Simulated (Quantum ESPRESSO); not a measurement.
# 1T-HfS₂ monolayer: projected density of states

1T-HfS₂ monolayer, a = 3.640 Å in the plane. Computed with PBE in Quantum ESPRESSO (a plane-wave cutoff of 544 eV and 12 × 12 × 1 k-points). The curves are smoothed (Gaussian, σ = 0.13 eV). Zero is the top of the valence band.

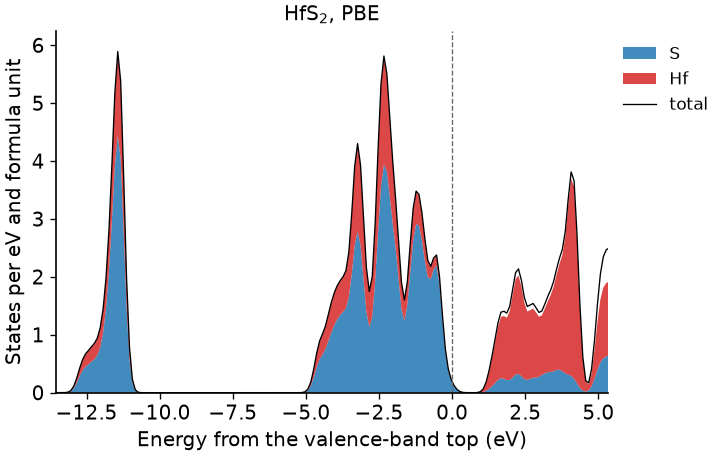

The uppermost 1 eV of the filled states is mainly S 3p (90 %). Above the gap of 1.3 eV, the first 1.5 eV of empty states are mostly Hf 5d (77 %) with S 3p (15 %). The tallest filled peak in the plot stands near −11.4 eV and is mostly S 3s (75 %) with Hf 6p (16 %). Two groups of filled states stand apart in the plot, 6.2 eV from each other: 12 electrons per formula unit between −4.8 and 0.0 eV (S 3p leads) and 4 electrons per formula unit between −12.9 and −11.0 eV (S 3s leads).

PBE as a rule gives too small a gap. The run has no spin–orbit coupling, which matters for Hf.

Wall times in the study that this comes from, which may hold more runs than are used here (PBE, HfS2, 3 atoms, k-mesh 12×12×1, cutoff 544.2 eV), all on 4 MPI ranks of Intel Xeon Platinum 8488C (Sapphire Rapids), shared host:

| program | run | wall time |
| --- | --- | --- |
| Quantum ESPRESSO's pw.x | SCF | 26 s |
| Quantum ESPRESSO's projwfc.x | projections | 1.7 s |

Each time is that of one step. Some steps read the files of earlier runs, which need not all be listed here.

[This study's Quantum ESPRESSO runs used version 7.5.]
